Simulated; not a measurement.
# Zr (P6_3/mmc): electron–phonon coupling and resistivity, part 2 of 3

Question: is the lattice of Zr (P6_3/mmc) stable, and if so, what are its coupling constant and resistivity?

DFT PBE, scalar-relativistic, plane waves, PAW; PAW set soft_1.

So far. Step 2 (Relaxing cell and atoms): The largest force is now zero by symmetry and the largest stress component 0.015 GPa. Step 3 (Relaxing tightly for phonons): The largest force is now zero by symmetry and the largest stress component 0.0017 GPa, small enough for phonons. The relaxed cell has a = 3.235, c = 5.165 Å (conventional setting).

## (4) Resistivity: q 3×3×2, k 9×9×4, scattering 12×12×8

Phonons, couplings and the Boltzmann equation in one run.

Input file input.yaml:

```yaml
crystal:
  lattice:
    - [3.2349151211, 0.0, 0.0]
    - [-1.6174575605, 2.801518674, 0.0]
    - [0.0, 0.0, 5.1645562949]
  atoms:
    - { symbol: Zr, position: [0.3333333333, 0.6666666667, 0.25] }
    - { symbol: Zr, position: [0.6666666667, 0.3333333333, 0.75] }
kpoints:
  mp_grid: { grid: [9, 9, 4] }
hamiltonian:
  xc: pbe
  pseudopotentials: { kind: paw, paw: { folder: soft_1 } }
scf:
  occupations: { method: methfessel_paxton, width: 0.2 }
output:
  eigenvalues: true
phonons:
  method: dfpt
  qmesh: [3, 3, 2]
  temperatures: { t_max: 1000, t_step: 50 }
  qpath:
    path:
      - [[0.0, 0.0, 0.0], [0.5, 0.0, 0.0], [0.33333333, 0.33333333, 0.0], [0.0, 0.0, 0.0], [0.0, 0.0, 0.5], [0.5, 0.0, 0.5], [0.33333333, 0.33333333, 0.5], [0.0, 0.0, 0.5]]
      - [[0.5, 0.0, 0.5], [0.5, 0.0, 0.0]]
    npoints: 6
  electrical_resistivity:
    mesh: [12, 12, 8]
    temperatures: [20.0, 50.0, 80.0, 100.0, 150.0, 200.0, 273.0, 300.0, 400.0, 500.0, 600.0, 800.0]
  superconductivity: { mesh: [12, 12, 8] }
```

Launch:

```console
dft run input.yaml --threads 16 --pin off --max-ram 92160MiB --backend cuda --events-out ev --progress --plain --runs-dir out --max-vram 78GiB
```

Numbers of over 12 decimals in the logs are rounded to 6 here.

The program printed:

```text
[...]
Crystal: 2 atoms, lattice volume = 46.805 Å³
Basis set: ecut = 420 eV, 941 PW (Γ), exchange–correlation on 48×48×72 points (8 copies of the dense FFT grid, shifted against one another)
Bands: 16, of which v1, the nominal top of the filled ones, is band 12 counted from 1 (11 counted from 0)
Symmetry: 24 space group operations
k-points: 36 of 324
[...]
SCF iter   1: F=—  HF=-8367.901680 eV  |F-HF|=—  |Δ(HF+E_count)|=         —  Δρ=2.92e-2  dr2=5.17e-1  ethr=3.10e-3  ⟨swp⟩=5.1  Hψ=5325  notcnv=0
automatic band count: the SCF goes on with 20 bands, as 16 were too few: they end inside the smearing window of the response
[...]
SCF iter   2: F=—  HF=-8367.788305 eV  |F-HF|=—  |Δ(HF+E_count)|=   1.13e-1  S|Δr|=    0.00e0  Δρ=1.83e-2  dr2=1.96e-1  ethr=2.15e-3  ⟨swp⟩=1.9  Hψ=1149  notcnv=0  defer=6
[...]
SCF iter   9: F=-8367.731252 eV  HF=-8367.731252 eV  |F-HF|=0.00e0  |Δ(HF+E_count)|=  7.28e-12  S|Δr|=    0.00e0  Δρ=2.47e-8  dr2=1.49e-13  ethr=1.00e-12  ⟨swp⟩=6.9  Hψ=2606  notcnv=0
SCF 1 converged in 9 iterations: F = -8367.731252 eV  dr2 = 1.49e-13
[...]
NSCF: frozen V_eff on 36 k-points, pencils in batches of 32, up to order 80
[...]
NSCF: frozen V_eff on 36 k-points
[...]
DFPT response loops at q = (0, 0, 0) (fractional): preconditioner auto → Kerker (q_TF=auto, 2.441 Å⁻¹) (partly filled bands, converged f_vac=0.000); β = 1.00, the filter's whole step (`scf.mixing.beta` (0.50) is not read by the response loops under this deck's `scf.mixing.preconditioner`; to damp them name `kerker` or `kerker_dos`, under which they read `scf.mixing.beta`, and type it under 1.00, their step now; both keys bind the ground state too); Anderson in place of MSR1; while a model of the screening serves, it and β = 1 on shorter waves in the place of filter and β
[...]
Bands: 20, of which v1, the nominal top of the filled ones, is band 12 counted from 1 (11 counted from 0)
[...]
SCF iter   1: F=—  HF=-8367.901680 eV  |F-HF|=—  |Δ(HF+E_count)|=         —  Δρ=2.92e-2  dr2=5.17e-1  ethr=3.10e-3  ⟨swp⟩=5.1  Hψ=2923  notcnv=0
[...]
SCF iter   3: F=—  HF=-8367.731138 eV  |F-HF|=—  |Δ(HF+E_count)|=   5.72e-2  S|Δr|=    0.00e0  Δρ=2.25e-3  dr2=1.62e-3  ethr=8.16e-4  ⟨swp⟩=3.0  Hψ=1362  notcnv=0  defer=6
[...]
SCF 2 converged in 9 iterations: F = -8367.731252 eV  dr2 = 1.51e-13
[...]
SCF converged after 9 iterations
[...]
Hall coefficient in a weak field at 50 K (a third of the trace): 7.523e-11 m³/C (how far it moves between the two finest meshes is not known); by each state's relaxation time: 4.316e-11 m³/C; by a constant relaxation time: -1.163e-11 m³/C
  mean free path at 80 K (of a tensor a third of its trace): 18.0 nm by what each carries, 15.4 by the Fermi surface alone
[...]
the resistivity times a path that all electrons share, by the Fermi surface of the deck's mesh alone (a third of the trace): 1.301e-15 Ω·m²
  not converged in the mesh (λ; λ_tr; the resistivity at 20 K by 9.39 %; the resistivity at 50 K by 8.74 %; the resistivity at 80 K by 9.30 %; the resistivity at 100 K by 10.54 %; the resistivity at 150 K by 13.34 %; the resistivity at 200 K by 14.42 %; the resistivity at 273 K by 14.57 %; the resistivity at 300 K by 14.42 %; the resistivity at 400 K by 12.61 %; the resistivity at 500 K by 10.40 %; the resistivity at [...]
  vibrations of 18 cells: unjudged by the run; compare a larger repeat
  the changes of the potential over all sites missed a rigid shift's by 0.00 % (the site terms' by 0.00 %)
  at the force constants' own smearing the fine mesh and the k-points of their solves give squared frequencies that differ by 19.2 % of the larger at the most, at (0, 0, 0)
--- Superconductivity: potentials and phonons of a 3×3×2 supercell ---
           mesh         λ    ħω_log (meV)  μ* declared at (meV)
        12×12×8    0.6194          12.692               14.521
          6×6×4    0.5952          12.406               14.195
  λ by the species' shares of the modes' patterns: Zr 0.6194
  with the Fermi level up to 24.8 meV (the hardest mode) off, states and modes as they are: density of states 0.8902 to 1.0338 /eV of one spin and cell, λ 0.5538 to 0.6733
  transition temperature on the deck's mesh (K), isotropic and anisotropic, restricted to the Fermi surface (FSR) and over the full bandwidth (FBW), and the last with the density of states resolved in a narrower window:
        μ*   McMillan   Allen–Dynes      iso. FSR      iso. FBW    aniso. FSR    aniso. FBW  narrow window
      0.08      4.478         4.626         4.363         4.355         4.555         4.564          4.560
      0.10      3.701         3.812         3.514         3.509         3.701         3.711          3.707
      0.12      2.988         3.071         2.763         2.760         2.943         2.953          2.949
      0.13      2.658         2.729         2.426         2.424         2.601         2.611          2.606
      0.14      2.347         2.406         2.114         2.112         2.283         2.293          2.288
      0.16      1.782         1.824         1.564         1.564         1.722         1.731          1.725
      0.20      0.899         0.918         0.757         0.757         0.881         0.888          0.881
  isotope coefficients −∂ln Tc/∂ln M under μ* = 0.13, the force constants as they are, of the isotropic transitions restricted to the Fermi surface and over the full bandwidth: Zr 0.387 and 0.385
  gaps at the Fermi level over the full bandwidth under μ* = 0.1, 0.928 K: 0.370 to 0.705 meV
[...]
not converged in the mesh (λ, the transition temperature): between neighbouring meshes, the two finest first, λ moves by 3.90 % and the anisotropic transition temperature over the full bandwidth at μ* = 0.13 by 13.26 %; converged means that the two finest part by at most 2.00 % and 5.00 %
  vibrations of 18 cells: unjudged by the run; compare a larger repeat
[...]
```

Elapsed: 21 s, on 1 × NVIDIA GB200 with 16 threads of Arm Neoverse V2, shared host; peak memory 2.4 GiB; 3 min of CPU time.

The column dr2 measures how far the density is from self-consistency, as an energy; F and HF (Harris–Foulkes) agree once it is small.

This step gave:

```yaml
zero_point_energy: 0.04824 eV/cell
share_of_imaginary_modes_in_the_plain_interpolation_between_solved_wavevectors: 0
highest_frequency_solved_or_plainly_interpolated: 196.2 cm⁻¹
debye_temperature_second_moment: 252 K
resistivity_at_300_k: 44.48 μΩ cm, mean of the axes
coupling_constant_lambda: 0.6194
density_of_states_at_the_fermi_level: 0.9786 states/eV a spin and cell
log_mean_phonon_energy_omega_log: 12.69 meV
transport_coupling_constant_lambda_tr: 0.6642, 0.6642, 0.6715 (xx, yy, zz)
drude_plasma_energy: 4.11, 4.11, 4.258 eV (xx, yy, zz)
resistivity_times_mean_free_path: 14.62, 14.62, 9.798 × 10⁻¹⁶ Ω m² (xx, yy, zz)
second_moment_phonon_energy_omega: 14.52 meV
coupling_lambda_by_branch: 0.179, 0.125, 0.0739, 0.0836, 0.0783, 0.0803 (branches by rank of frequency)
```

Resistivity, by row:

```tsv
T (K)	ρ_xx (μΩ cm)	ρ_yy	ρ_zz	ρ by Ziman's lowest order, mean	ρ by relaxation times, mean	within 2 % of the coarser mesh
20	0.1268	0.1268	0.114	0.2349	0.1364	no
50	3.308	3.308	2.929	3.793	3.099	no
80	8.658	8.658	7.917	8.976	8.115	no
100	12.3	12.3	11.38	12.49	11.57	no
150	20.99	20.99	19.72	21.04	19.83	no
200	29.21	29.21	27.74	29.41	27.71	no
273	40.77	40.77	39.27	41.66	38.86	no
300	44.95	44.95	43.52	46.28	42.92	no
400	60.07	60.07	59.33	63.95	57.73	no
500	74.69	74.69	75.28	82.56	72.25	no
600	88.91	88.91	91.41	102	86.57	no
800	116.5	116.5	124.2	142.3	114.8	no
```

By its own test the run is not converged in the mesh. λ = 0.619 and 44.5 μΩ cm at 300 K. The run's own test puts 14 % between its two finest meshes on the component of the resistivity at 300 K that moves most, so it is not converged.

## (5) Coupling and resistivity: q 3×3×2, k 9×9×6, scattering 18×18×8

The next rung changes the k mesh of the density and its response; the scattering mesh, which samples the Fermi surface.

input.yaml, as its differences from that of step 4:

```diff
@@ -9,3 +9,3 @@
 kpoints:
-  mp_grid: { grid: [9, 9, 4] }
+  mp_grid: { grid: [9, 9, 6] }
 hamiltonian:
@@ -27,4 +27,4 @@
   electrical_resistivity:
-    mesh: [12, 12, 8]
+    mesh: [18, 18, 8]
     temperatures: [20.0, 50.0, 80.0, 100.0, 150.0, 200.0, 273.0, 300.0, 400.0, 500.0, 600.0, 800.0]
-  superconductivity: { mesh: [12, 12, 8] }
+  superconductivity: { mesh: [18, 18, 8] }
```

The program printed:

```text
[...]
Crystal: 2 atoms, lattice volume = 46.805 Å³
Basis set: ecut = 420 eV, 941 PW (Γ), exchange–correlation on 48×48×72 points (8 copies of the dense FFT grid, shifted against one another)
Bands: 16, of which v1, the nominal top of the filled ones, is band 12 counted from 1 (11 counted from 0)
Symmetry: 24 space group operations
k-points: 48 of 486
[...]
0.12      2.250         2.305         2.054         2.060         2.190         2.197          2.196
      0.13      1.963         2.009         1.768         1.775         1.899         1.908          1.905
      0.14      1.697         1.735         1.507         1.517         1.633         1.644          1.638
      0.16      1.226         1.251         1.061         1.075         1.175         1.190          1.181
      0.20      0.537         0.546         0.448         0.467         0.531         0.553          0.539
[...]
vibrations of 18 cells: unjudged by the run; compare a larger repeat
[...]
[key lines of the parts left out:]
SCF converged after 9 iterations
```

It took 30 s on 1 × NVIDIA GB200 with 16 threads; peak memory 2.5 GiB.

Numbers from this step:

- zero point energy: 0.04717 eV/cell
- highest frequency, solved or plainly interpolated: 201.2 cm⁻¹
- Debye temperature (second moment): 247 K
- resistivity at 300 K: 45.91 μΩ cm, mean of the axes
- coupling constant λ: 0.5728
- density of states at the Fermi level: 0.8856 states/eV a spin and cell
- log mean phonon energy ħω_log: 12.55 meV
- transport coupling constant λ_tr: 0.6096, 0.6096, 0.6204 (xx, yy, zz)
- Drude plasma energy: 3.94, 3.94, 4.168 eV (xx, yy, zz)
- resistivity times mean free path: 15.63, 15.63, 10.76 × 10⁻¹⁶ Ω m² (xx, yy, zz)
- second-moment phonon energy ħω₂: 14.42 meV
- coupling λ by branch: 0.168, 0.114, 0.0665, 0.0786, 0.0714, 0.0738 (branches by rank of frequency)

The Eliashberg function α²F has structure finer than the step of the table below, so its rows give means over 2 meV, whole bins alone (the curve runs from 0.097 to 24.8 meV). Peaks (meV: height): α²F 10.0: 0.578, 18.0: 0.459, 20.7: 0.331; α²F tr 10.0: 0.659, 18.0: 0.463.

The Eliashberg function α²F by phonon energy; means over each step:

```tsv
phonon energy (meV)	α²F	α²F tr
2	0.00215	6.5e-4
4	0.00863	0.00395
6	0.0209	0.0147
8	0.129	0.165
10	0.380	0.427
12	0.197	0.211
14	0.137	0.159
16	0.158	0.183
18	0.366	0.374
20	0.303	0.299
22	0.228	0.213
```

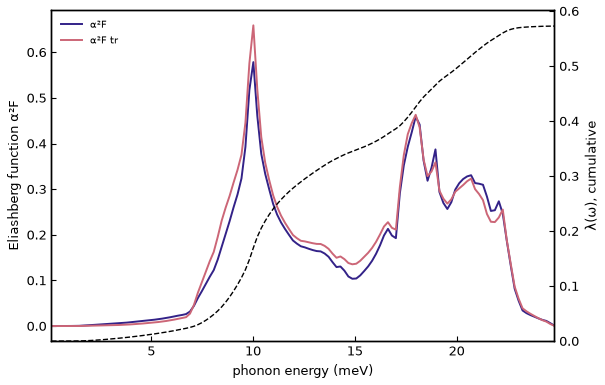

Eliashberg function α²F, plotted against phonon energy. The dashed line is the running λ.

By its own test the run is not converged in the mesh. λ = 0.573 and 45.9 μΩ cm at 300 K, against 0.619 and 44.5 in the run with q 3×3×2, k 9×9×4, scattering 12×12×8 (-7.5 % and +3.2 %). The run's own test puts 18 % between its two finest meshes on the component of the resistivity at 300 K that moves most, more than that change. By the run's own test λ moves by 20 % between its two finest scattering meshes.

## (6) Electron–phonon run: q 6×6×3, k 12×12×6, scattering 24×24×12

The next rung changes the q mesh, which sets the reach of the force constants and couplings; the k mesh of the density and its response; the scattering mesh, which samples the Fermi surface.

input.yaml, the sections that differ from step 5:

```yaml
kpoints:
  mp_grid: { grid: [12, 12, 6] }
phonons:
  method: dfpt
  qmesh: [6, 6, 3]
  temperatures: { t_max: 1000, t_step: 50 }
  qpath:
    path:
      - [[0.0, 0.0, 0.0], [0.5, 0.0, 0.0], [0.33333333, 0.33333333, 0.0], [0.0, 0.0, 0.0], [0.0, 0.0, 0.5], [0.5, 0.0, 0.5], [0.33333333, 0.33333333, 0.5], [0.0, 0.0, 0.5]]
      - [[0.5, 0.0, 0.5], [0.5, 0.0, 0.0]]
    npoints: 6
  electrical_resistivity:
    mesh: [24, 24, 12]
    temperatures: [20.0, 50.0, 80.0, 100.0, 150.0, 200.0, 273.0, 300.0, 400.0, 500.0, 600.0, 800.0]
  superconductivity: { mesh: [24, 24, 12] }
# crystal, hamiltonian, scf, output: as in step 5
```

The program printed:

```text
[...]
Crystal: 2 atoms, lattice volume = 46.805 Å³
Basis set: ecut = 420 eV, 941 PW (Γ), exchange–correlation on 48×48×72 points (8 copies of the dense FFT grid, shifted against one another)
Bands: 16, of which v1, the nominal top of the filled ones, is band 12 counted from 1 (11 counted from 0)
Symmetry: 24 space group operations
k-points: 76 of 864
[...]
0.16      1.565         1.600         1.364         1.365         1.496         1.502          1.497
      0.20      0.756         0.771         0.632         0.635         0.733         0.740          0.734
[...]
not converged in the mesh (the transition temperature): between neighbouring meshes, the two finest first, λ moves by 1.86 % and 10.19 % and the anisotropic transition temperature over the full bandwidth at μ* = 0.13 by 7.04 % and 55.82 %; converged means that the two finest part by at most 2.00 % and 5.00 %
  vibrations of 108 cells: unjudged by the run; compare a larger repeat
[...]
[key lines of the parts left out:]
SCF converged after 9 iterations
```

It took 1.7 min on 1 × NVIDIA GB200 with 16 threads; peak memory 8.3 GiB; 13 min of CPU time.

Numbers from this step:

* zero point energy: 0.04608 eV/cell
* highest frequency, solved or plainly interpolated: 202.8 cm⁻¹
* Debye temperature (second moment): 241 K
* resistivity at 300 K: 46.87 μΩ cm, mean of the axes
* coupling constant λ: 0.6033
* density of states at the Fermi level: 0.9363 states/eV a spin and cell
* log mean phonon energy ħω_log: 12.52 meV
* transport coupling constant λ_tr: 0.6428, 0.6428, 0.6626 (xx, yy, zz)
* Drude plasma energy: 3.889, 3.889, 4.173 eV (xx, yy, zz)
* resistivity times mean free path: 15.45, 15.45, 11.06 × 10⁻¹⁶ Ω m² (xx, yy, zz)
* second-moment phonon energy ħω₂: 14.41 meV
* coupling λ by branch: 0.182, 0.121, 0.0659, 0.0843, 0.0758, 0.0742 (branches by rank of frequency)

Some points of the scattering mesh along the symmetry lines, up to three branches each (those of largest λ), at most 39 rows; the frequencies are those of the scattering step, which can differ from the solved and plainly interpolated ones; single rows converge slowly. Mode couplings:

```tsv
q1	q2	q3	branch	ħω (meV)	λ_q	half width (meV)
0.2917	0	0	1	7.7	0.0602	0.0105
0.2917	0	0	2	8.2	0.222	0.0439
0.2917	0	0	3	16.67	0.124	0.101
0.4167	0.1667	0	1	10.84	0.538	0.186
0.4167	0.1667	0	3	17.83	0.209	0.195
0.4167	0.1667	0	4	18.37	0.133	0.132
0.1667	0.1667	0	1	8.54	0.111	0.0238
0.1667	0.1667	0	3	13.58	0.656	0.356
0.1667	0.1667	0	5	18.43	0.42	0.419
0	0	0.25	3	7.77	0.494	0.0878
0	0	0.25	4	7.77	0.494	0.0878
0	0	0.25	6	17.26	0.287	0.251
0.1667	0	0.5	3	10.31	0.0996	0.0312
0.1667	0	0.5	4	10.31	0.0996	0.0312
0.1667	0	0.5	5	17.75	0.0639	0.0592
0.4583	0	0.5	3	15.34	0.00947	0.00655
0.4583	0	0.5	5	22.85	0.0113	0.0173
0.4583	0	0.5	6	22.85	0.0113	0.0173
0.2917	0.2917	0.5	1	7.56	0.729	0.123
0.2917	0.2917	0.5	2	7.56	0.729	0.123
0.2917	0.2917	0.5	5	22.14	0.0522	0.0753
0	0	0.5	1	6.1	0.121	0.0133
0	0	0.5	2	6.1	0.121	0.0133
0	0	0.5	3	6.1	0.121	0.0133
0.5	0	0	1	9.13	0.343	0.084
0.5	0	0	4	18.99	0.152	0.161
0.5	0	0	5	21.7	0.181	0.25
```

By its own test the run is not converged in the mesh. λ = 0.603 and 46.9 μΩ cm at 300 K, against 0.573 and 45.9 in the run with q 3×3×2, k 9×9×6, scattering 18×18×8 (+5.3 % and +2.1 %).

## (7) Coupling and resistivity: q 6×6×3, k 18×18×9, scattering 30×30×16

The next rung changes the k mesh of the density and its response; the scattering mesh, which samples the Fermi surface.

input.yaml, as its differences from that of step 6:

```diff
@@ -9,3 +9,3 @@
 kpoints:
-  mp_grid: { grid: [12, 12, 6] }
+  mp_grid: { grid: [18, 18, 9] }
 hamiltonian:
@@ -27,4 +27,4 @@
   electrical_resistivity:
-    mesh: [24, 24, 12]
+    mesh: [30, 30, 16]
     temperatures: [20.0, 50.0, 80.0, 100.0, 150.0, 200.0, 273.0, 300.0, 400.0, 500.0, 600.0, 800.0]
-  superconductivity: { mesh: [24, 24, 12] }
+  superconductivity: { mesh: [30, 30, 16] }
```

The program printed:

```text
[...]
Crystal: 2 atoms, lattice volume = 46.805 Å³
Basis set: ecut = 420 eV, 941 PW (Γ), exchange–correlation on 48×48×72 points (8 copies of the dense FFT grid, shifted against one another)
Bands: 16, of which v1, the nominal top of the filled ones, is band 12 counted from 1 (11 counted from 0)
Symmetry: 24 space group operations
k-points: 185 of 2916
[...]
0.12      2.568         2.635         2.356         2.375         2.501         2.532          2.530
      0.13      2.263         2.319         2.048         2.065         2.188         2.215          2.213
      0.14      1.977         2.024         1.765         1.780         1.900         1.925          1.921
      0.16      1.465         1.497         1.274         1.287         1.397         1.417          1.413
      0.20      0.690         0.703         0.576         0.585         0.669         0.683          0.677
[...]
vibrations of 108 cells: unjudged by the run; compare a larger repeat
[...]
[key lines of the parts left out:]
SCF converged after 9 iterations
```

Wall time 2.6 min (1 × NVIDIA GB200 with 16 threads); peak memory 15 GiB.

Numbers from this step:

```
zero point energy                                 : 0.04631 eV/cell
highest frequency, solved or plainly interpolated : 200.4 cm⁻¹
Debye temperature (second moment)                 : 242 K
resistivity at 300 K                              : 46.74 μΩ cm, mean of the axes
coupling constant λ                               : 0.5948
density of states at the Fermi level              : 0.9284 states/eV a spin and cell
log mean phonon energy ħω_log                     : 12.51 meV
transport coupling constant λ_tr                  : 0.6381, 0.6381, 0.6533 (xx, yy, zz)
Drude plasma energy                               : 3.871, 3.871, 4.241 eV (xx, yy, zz)
resistivity times mean free path                  : 15.58, 15.58, 10.72 × 10⁻¹⁶ Ω m² (xx, yy, zz)
second-moment phonon energy ħω₂                   : 14.39 meV
coupling λ by branch                              : 0.18, 0.119, 0.0651, 0.0839, 0.0738, 0.0724 (branches by rank of frequency)
```

By its own test the run is not converged in the mesh. λ = 0.595 and 46.7 μΩ cm at 300 K, against 0.603 and 46.9 in the run with q 6×6×3, k 12×12×6, scattering 24×24×12 (-1.4 % and -0.3 %).

(Part 2 of 3 ends here.)

[Logs are printed without paths, hosts, clocks, repeated set-up lines and the standing remarks that a program may print on its own settings, such as how far it seeks lower states.]

[Hosts, paths, dates, database ids (printed as entryN), source tags and the programs' standing remarks are cut or masked in the printed files.]
